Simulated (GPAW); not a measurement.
# The Mg K edge of NaMgF₃ beside the emission into the same level

NaMgF₃ (space group Pm3̄m, No. 221); a = 3.951 Å. The nearest neighbours of the Mg atom in question are six F at 1.98 Å. GPAW gave the spectrum, with LDA and dipole transitions into the empty bands. The core level stays filled, so the final states are those of the ground state. The lines are broadened by a Gaussian of 0.9 eV full width that widens to 3.5 eV at 25 eV.

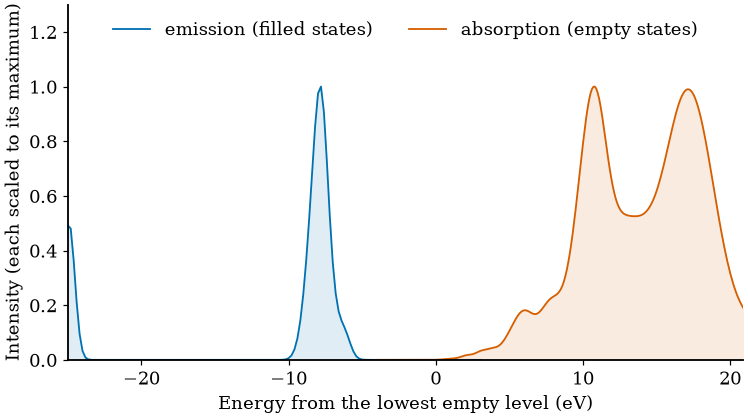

The emission is strongest 7.9 eV below the lowest empty level, the absorption 10.8 eV above it. Between them lies the band gap, 5.6 eV on the mesh used (too small, as usual with LDA). Both parts show the p character at the Mg atom: emission that of the filled bands, absorption that of the empty ones. Such bands belong to the neighbours as well. At the upper end the intensity may be too low, as the partial waves used there are incomplete. The missing core hole would change the absorption, in the first few eV most of all. Whether NaMgF₃ takes this structure at room conditions isn't tested here.

Values given without a source come from calculations.

Wall times of the underlying runs (GPAW, LDA, NaMgF3, 5 atoms, k-mesh 6×6×6, cutoff 500 eV), all on 4 MPI ranks of Intel Xeon Platinum 8488C (Sapphire Rapids), shared host:

| run | spectrum's k-mesh | empty bands | wall time |
| --- | --- | --- | --- |
| SCF | – | – | 6.2 s |
| core-level spectrum | 6×6×6 | 40 | 10 s |
